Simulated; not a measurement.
# Magnetic state of CoO from several starts, part 2 of 2

Does CoO prefer parallel or opposed moments?

Plane-wave spin-polarised DFT; first run at PBE with U = 3.5 eV on Co d; each input names its own settings.

So far, largest site moment (μB): step 2 (start 1: ferro +) 2.59; step 3 (order 2, typed as antiferro q=(1/2,1/2,1/2) +−) 2.58.

In doubt: couplings from runs with rigid moments are approximate, which bears on exchange couplings and what follows from them.

### Step 4. Order 3, typed as antiferro q=(0,0,1/2) +−

Level of this step: PBE with U = 3.5 eV on Co d; plane-wave spin-polarised DFT, collinear, default PAW files, self-consistent single point.

The density is converged from the given moments; the state reached depends on that start.

To compare like with like, the orbital state of the lowest run so far is carried over.

The cell is doubled to 4 atoms to hold this order.

This run holds the same structure in another cell (a 5.996 → 2.998 Å, b 4.214 → 2.998 Å, c 3.016 → 5.996 Å, α 90.0 → 119.6°, β 59.8 → 119.6°, γ 45.3 → 90.7°).

Input file input.yaml:

```yaml
crystal:
  lattice:
    - [-1.508, 1.508, 2.1072475377]
    - [1.508, -1.508, 2.1072475377]
    - [3.016, 3.016, -4.2144950754]
  atoms:
    - { symbol: Co, position: [0.0, 0.0, 0.0], spin: 3.0 }
    - { symbol: Co, position: [0.0, 0.0, 0.5], spin: -3.0 }
    - { symbol: O, position: [0.5, 0.5, 0.0] }
    - { symbol: O, position: [0.5, 0.5, 0.5] }
magnetization:
  spin_polarized: true
kpoints:
  mp_grid: { grid: [14, 14, 7] }
hamiltonian:
  xc: pbe
  hubbard:
    occupation_matrices:
      a0_more:
        matrix:
          - [0.9962, 0.0, 0.0, 0.0, 0.0]
          - [0.0, 0.998, 0.0, 0.0, 0.0]
          - [0.0, 0.0, 0.998, 0.0, 0.0001]
          - [0.0, 0.0, 0.0, 0.998, 0.0]
          - [0.0, 0.0, 0.0001, 0.0, 0.9965]
      a0_less:
        matrix:
          - [0.1673, -0.0931, 0.0, -0.1388, 0.0]
          - [-0.0931, 0.3334, 0.0, 0.4185, 0.0]
          - [0.0, 0.0, 0.9546, 0.0, -0.1684]
          - [-0.1388, 0.4185, 0.0, 0.674, 0.0]
          - [0.0, 0.0, -0.1684, 0.0, 0.1621]
    sites:
      - { site: 0, l: d, u_eff: 3.5, starting_ns: [{ spin: up, occupation_matrix: a0_more }, { spin: down, occupation_matrix: a0_less }] }
      - { site: 1, l: d, u_eff: 3.5, starting_ns: [{ spin: up, occupation_matrix: a0_less }, { spin: down, occupation_matrix: a0_more }] }
scf:
  occupations: { method: fermi_dirac, width: 0.02 }
  lower_state_search: "off"
checkpoint:
  write: ground.run
  compress: false
  write_wavefunctions: false
  write_every: 100000
```

Launch:

```
> dft run input.yaml --threads 2 --pin off --max-ram 5120MiB --backend cpu --events-out ev --progress --plain --runs-dir out
```

Numbers of over 12 decimals in the logs are rounded to 6 here.

Output:

```text
[...]
Crystal: 4 atoms, lattice volume = 38.336 Å³
Basis set: ecut = 420 eV, 723 PW (Γ)
Bands: 32, of which v1, the nominal top of the filled ones, is band 23 counted from 1 (22 counted from 0)
Symmetry: 2 space group operations
k-points: 688 of 1372
[...]
Starting moments: Σ|m| = 6 μB on 2 of 4 sites
[...]
Free energy (F): -11382.675282 eV
[...]
Internal energy: -11382.675282 eV  (E = F + TS)
E sigma→0 (E₀):  -11382.675282 eV
Fermi energy:    14.548637 eV
[...]
--- Specified on-site occupations, and those of the state reported ---
  electrons in the specified blocks: 14.5562 specified, 14.5517 found
[...]
Occupation matrices written to <dir>
[key lines of the parts left out:]
SCF converged after 15 iterations
Magnetization: 0.0000 μB (23.0000 up, 23.0000 down)
```

Wall time 86 s (2 threads of Arm Neoverse V1, shared host); peak memory 1.5 GiB; 2.8 min of CPU time.

Site moment by atom:

```
atom  site moment (μB)
 Co1              2.59
 Co2             -2.59
  O3              0.08
  O4             -0.08
```

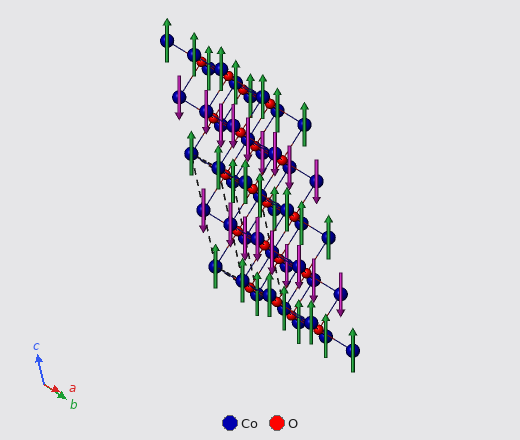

Site moment as arrows, the longest 2.59 μB. Up and down stand for the sign. Arrows give size and sign along the axis of quantisation, drawn up and down the page. The two directions have two colours. 2×2×2 cells are drawn. Some periodic images of atoms are drawn too.

The run ends antiferromagnetic, with moments up to 2.59 μB, 7.83 meV an atom above the first run in free energy.

### Step 5. Run 4 (antiferro q=(0,1/2,0) +−)

The density is converged from the given moments; the state reached depends on that start.

To compare like with like, the orbital state of the lowest run so far is carried over.

The cell is doubled to 4 atoms to hold this order.

This run holds the same structure in another cell (b 2.998 → 5.996 Å, c 5.996 → 2.998 Å).

Edit input.yaml of step 4 so:

```diff
@@ -3,9 +3,9 @@
     - [-1.508, 1.508, 2.1072475377]
-    - [1.508, -1.508, 2.1072475377]
-    - [3.016, 3.016, -4.2144950754]
+    - [3.016, -3.016, 4.2144950754]
+    - [1.508, 1.508, -2.1072475377]
   atoms:
     - { symbol: Co, position: [0.0, 0.0, 0.0], spin: 3.0 }
-    - { symbol: Co, position: [0.0, 0.0, 0.5], spin: -3.0 }
-    - { symbol: O, position: [0.5, 0.5, 0.0] }
-    - { symbol: O, position: [0.5, 0.5, 0.5] }
+    - { symbol: Co, position: [0.0, 0.5, 0.0], spin: -3.0 }
+    - { symbol: O, position: [0.5, 0.25, 0.0] }
+    - { symbol: O, position: [0.5, 0.75, 0.0] }
 magnetization:
@@ -13,3 +13,3 @@
 kpoints:
-  mp_grid: { grid: [14, 14, 7] }
+  mp_grid: { grid: [14, 7, 14] }
 hamiltonian:
```

Output:

```text
[...]
Crystal: 4 atoms, lattice volume = 38.336 Å³
Basis set: ecut = 420 eV, 711 PW (Γ)
Bands: 32, of which v1, the nominal top of the filled ones, is band 23 counted from 1 (22 counted from 0)
Symmetry: 4 space group operations
[...]
k-points: 372 of 1372
[...]
Starting moments: Σ|m| = 6 μB on 2 of 4 sites
[...]
Free energy (F): -11382.903297 eV
[...]
Internal energy: -11382.903297 eV  (E = F + TS)
E sigma→0 (E₀):  -11382.903297 eV
Fermi energy:    14.174592 eV
[...]
--- Specified on-site occupations, and those of the state reported ---
  electrons in the specified blocks: 14.5562 specified, 14.6231 found
[...]
Occupation matrices written to <dir>
[key lines of the parts left out:]
SCF converged after 18 iterations
Magnetization: 0.0000 μB (23.0000 up, 23.0000 down)
```

Run time: 46 s. Hardware: 2 threads; peak memory 0.95 GiB.

The run ends antiferromagnetic, with moments up to 2.52 μB, 49.2 meV an atom below the first run in free energy.

### Step 6. Run 5 (ferro +)

An open shell under U can end in several orbital states, so this order is run again from the occupation matrices of the lowest run so far.

Input file input.yaml:

```yaml
crystal:
  lattice:
    - [-1.508, 1.508, 2.1072475377]
    - [1.508, -1.508, 2.1072475377]
    - [1.508, 1.508, -2.1072475377]
  atoms:
    - { symbol: Co, position: [0.0, 0.0, 0.0], spin: 3.0 }
    - { symbol: O, position: [0.5, 0.5, 0.0] }
magnetization:
  spin_polarized: true
kpoints:
  mp_grid: { grid: [14, 14, 14] }
hamiltonian:
  xc: pbe
  hubbard:
    occupation_matrices:
      a0_more:
        matrix:
          - [0.9917, -0.0002, 0.0, -0.0003, 0.0]
          - [-0.0002, 0.9976, 0.0, -0.0005, 0.0]
          - [0.0, 0.0, 0.9968, 0.0, -0.0004]
          - [-0.0003, -0.0005, 0.0, 0.9973, 0.0]
          - [0.0, 0.0, -0.0004, 0.0, 0.9922]
      a0_less:
        matrix:
          - [0.1849, -0.0889, 0.0, -0.1332, 0.0]
          - [-0.0889, 0.3335, 0.0, 0.4201, 0.0]
          - [0.0, 0.0, 0.9594, 0.0, -0.1619]
          - [-0.1332, 0.4201, 0.0, 0.6786, 0.0]
          - [0.0, 0.0, -0.1619, 0.0, 0.1787]
    sites:
      - { site: 0, l: d, u_eff: 3.5, starting_ns: [{ spin: up, occupation_matrix: a0_more }, { spin: down, occupation_matrix: a0_less }] }
scf:
  occupations: { method: fermi_dirac, width: 0.02 }
  lower_state_search: "off"
checkpoint:
  write: ground.run
  compress: false
  write_wavefunctions: false
  write_every: 100000
```

Output:

```text
[...]
Crystal: 2 atoms, lattice volume = 19.168 Å³
Basis set: ecut = 420 eV, 339 PW (Γ)
Bands: 17, of which v1, the nominal top of the filled ones, is band 12 counted from 1 (11 counted from 0)
Symmetry: 4 space group operations
k-points: 744 of 2744
[...]
Starting moments: Σ|m| = 3 μB on 1 of 2 sites
[...]
Per-site moments (μB) at R_I (Å): [(2.593465, 0.869240), (0.228266, 0.869240)]
Free energy (F): -5691.353298 eV
[...]
Internal energy: -5691.353298 eV  (E = F + TS)
E sigma→0 (E₀):  -5691.353298 eV
Fermi energy:    14.336788 eV
[...]
--- Specified on-site occupations, and those of the state reported ---
  electrons in the specified blocks: 7.3107 specified, 7.2801 found
[...]
Occupation matrices written to <dir>
[key lines of the parts left out:]
SCF converged after 12 iterations
Magnetization: 3.0000 μB (13.0000 up, 10.0000 down)
```

It took 20 s on 2 threads; peak memory 0.68 GiB.

The run ends ferromagnetic, with moments up to 2.59 μB.

It ends on the same state as the earlier run of this order.

### Step 7. Order 6, typed as antiferro q=(0,0,1/2) +−

The same order again, its shells started from the orbital state of the lowest run.

Edit input.yaml of step 6 so:

```diff
@@ -4,6 +4,8 @@
     - [1.508, -1.508, 2.1072475377]
-    - [1.508, 1.508, -2.1072475377]
+    - [3.016, 3.016, -4.2144950754]
   atoms:
     - { symbol: Co, position: [0.0, 0.0, 0.0], spin: 3.0 }
+    - { symbol: Co, position: [0.0, 0.0, 0.5], spin: -3.0 }
     - { symbol: O, position: [0.5, 0.5, 0.0] }
+    - { symbol: O, position: [0.5, 0.5, 0.5] }
 magnetization:
@@ -11,3 +13,3 @@
 kpoints:
-  mp_grid: { grid: [14, 14, 14] }
+  mp_grid: { grid: [14, 14, 7] }
 hamiltonian:
@@ -32,2 +34,3 @@
       - { site: 0, l: d, u_eff: 3.5, starting_ns: [{ spin: up, occupation_matrix: a0_more }, { spin: down, occupation_matrix: a0_less }] }
+      - { site: 1, l: d, u_eff: 3.5, starting_ns: [{ spin: up, occupation_matrix: a0_less }, { spin: down, occupation_matrix: a0_more }] }
 scf:
```

Output:

```text
[...]
Crystal: 4 atoms, lattice volume = 38.336 Å³
Basis set: ecut = 420 eV, 723 PW (Γ)
Bands: 32, of which v1, the nominal top of the filled ones, is band 23 counted from 1 (22 counted from 0)
Symmetry: 2 space group operations
k-points: 688 of 1372
[...]
Starting moments: Σ|m| = 6 μB on 2 of 4 sites
[...]
Free energy (F): -11382.675282 eV
[...]
Internal energy: -11382.675282 eV  (E = F + TS)
E sigma→0 (E₀):  -11382.675282 eV
Fermi energy:    14.548394 eV
[...]
--- Specified on-site occupations, and those of the state reported ---
  electrons in the specified blocks: 14.6214 specified, 14.5517 found
[...]
Occupation matrices written to <dir>
[key lines of the parts left out:]
SCF converged after 15 iterations
Magnetization: 0.0000 μB (23.0000 up, 23.0000 down)
```

It took 87 s on 2 threads; peak memory 1.5 GiB.

The run ends antiferromagnetic, with moments up to 2.59 μB, 7.83 meV an atom above the first run in free energy.

It ends on the same state as the earlier run of this order.

### Step 8. Start 7: antiferro q=(1/2,1/2,1/2) +−

The same order again, its shells started from the orbital state of the lowest run.

Edit input.yaml of step 7 so:

```diff
@@ -2,10 +2,10 @@
   lattice:
-    - [-1.508, 1.508, 2.1072475377]
-    - [1.508, -1.508, 2.1072475377]
-    - [3.016, 3.016, -4.2144950754]
+    - [-3.016, 3.016, 4.2144950754]
+    - [0.0, 0.0, 4.2144950754]
+    - [0.0, 3.016, 0.0]
   atoms:
     - { symbol: Co, position: [0.0, 0.0, 0.0], spin: 3.0 }
-    - { symbol: Co, position: [0.0, 0.0, 0.5], spin: -3.0 }
+    - { symbol: Co, position: [0.5, 0.0, 0.0], spin: -3.0 }
+    - { symbol: O, position: [0.0, 0.5, 0.0] }
     - { symbol: O, position: [0.5, 0.5, 0.0] }
-    - { symbol: O, position: [0.5, 0.5, 0.5] }
 magnetization:
@@ -13,3 +13,3 @@
 kpoints:
-  mp_grid: { grid: [14, 14, 7] }
+  mp_grid: { grid: [7, 14, 14] }
 hamiltonian:
```

Output:

```text
[...]
Crystal: 4 atoms, lattice volume = 38.336 Å³
Basis set: ecut = 420 eV, 727 PW (Γ)
Bands: 32, of which v1, the nominal top of the filled ones, is band 23 counted from 1 (22 counted from 0)
Symmetry: 4 space group operations
k-points: 400 of 1372
[...]
Starting moments: Σ|m| = 6 μB on 2 of 4 sites
[...]
Free energy (F): -11382.674385 eV
[...]
Internal energy: -11382.674385 eV  (E = F + TS)
E sigma→0 (E₀):  -11382.674385 eV
Fermi energy:    14.556131 eV
[...]
--- Specified on-site occupations, and those of the state reported ---
  electrons in the specified blocks: 14.6214 specified, 14.5517 found
[...]
Occupation matrices written to <dir>
[key lines of the parts left out:]
SCF converged after 14 iterations
Magnetization: 0.0000 μB (23.0000 up, 23.0000 down)
```

Run time: 51 s. Hardware: 2 threads; peak memory 1 GiB; 1.7 min of CPU time.

The run ends antiferromagnetic, with moments up to 2.58 μB, 8.05 meV an atom above the first run in free energy.

It ends on the same state as the earlier run of this order.

### Step 9. The states side by side

Lowest of the starts tried; no proof of the ground state. Ranking, by row:

```csv
typed order,final state,order kept,energy over the lowest (meV an atom),energy (meV a magnetic atom),largest moment (μB),net moment (μB a cell),atoms
"antiferro q=(0,1/2,0) +-",antiferromagnetic,yes,0,0,2.524,0,4
ferro +,ferromagnetic,yes,49.17,98.35,2.593,3,2
"antiferro q=(0,0,1/2) +-",antiferromagnetic,yes,57,114,2.585,0,4
"antiferro q=(1/2,1/2,1/2) +-",antiferromagnetic,yes,57.23,114.5,2.584,0,4
```

### Step 10. Against a Heisenberg model

Couplings from a run on the lowest state (rigid moments), for some of the shells:

| pair | distance (Å) | mean J (meV) | range within the shell (meV) |
| --- | --- | --- | --- |
| Co–Co | 3.00 | 0.208 | 1.3 |
| Co–Co | 3.02 | 0.172 | 1.1 |
| Co–Co | 4.21 | -8.01 | 0 |
| Co–Co | 4.27 | -7.89 | 0 |
| Co–Co | 5.18 | -0.0110 | 0.022 |
| Co–Co | 5.21 | -0.0118 | 0.019 |
| Co–Co | 6.00 | -0.124 | 0.017 |
| Co–Co | 6.03 | -0.130 | 0.016 |

With E = −Σ J e·e over ordered pairs, summed pair by pair out to 9.51 Å, the orders cost (meV a magnetic atom):

```
                 typed order  self-consistent  from the couplings
    antiferro q=(0,1/2,0) +-              0.0                 0.0
                     ferro +             98.4               101.9
    antiferro q=(0,0,1/2) +-            114.0               102.8
antiferro q=(1/2,1/2,1/2) +-            114.5               103.0
```

### Step 11. Outcome

```json
{"lowest state found": "antiferromagnetic (typed antiferro q=(0,1/2,0) +−)", "largest site moment in that state": "2.52 μB", "net moment a cell in that state": "0 μB", "next state": "ferromagnetic, 98.4 meV a magnetic atom higher"}
```

Of the runs that finished, the antiferromagnetic state from the start «antiferro q=(0,1/2,0) +−» lies lowest, with moments up to 2.52 μB, 98 meV a magnetic atom below the next, a ferromagnetic state. The moments on Co change by no more than 3 % between the orders, so they keep their size. The couplings rank the orders as the self-consistent runs do; the largest miss is 11.5 meV, on an order at 114 meV.

What this leaves open: Only the starts of this study were tried, which is no proof of the ground state: further patterns and wavevectors are not in the ranking. The cell is a database entry; whether it is the phase that this substance takes at low temperature was not checked, so the results belong to this structure alone. The program's own search for lower states was off in the run that this rests on.

[Logs and program files are shortened in this print: banners, set-up blocks, solver, clock and traceback lines can be left out without a mark of their own.]

[Logs are printed without paths, hosts, clocks, repeated set-up lines and the standing remarks that a program may print on its own settings, such as how far it seeks lower states.]

[Hosts, paths, dates, database ids (printed as entryN), source tags and the programs' standing remarks are cut or masked in the printed files.]

[Where a cell is said to come from a database of computed structures, the database is the Materials Project.]
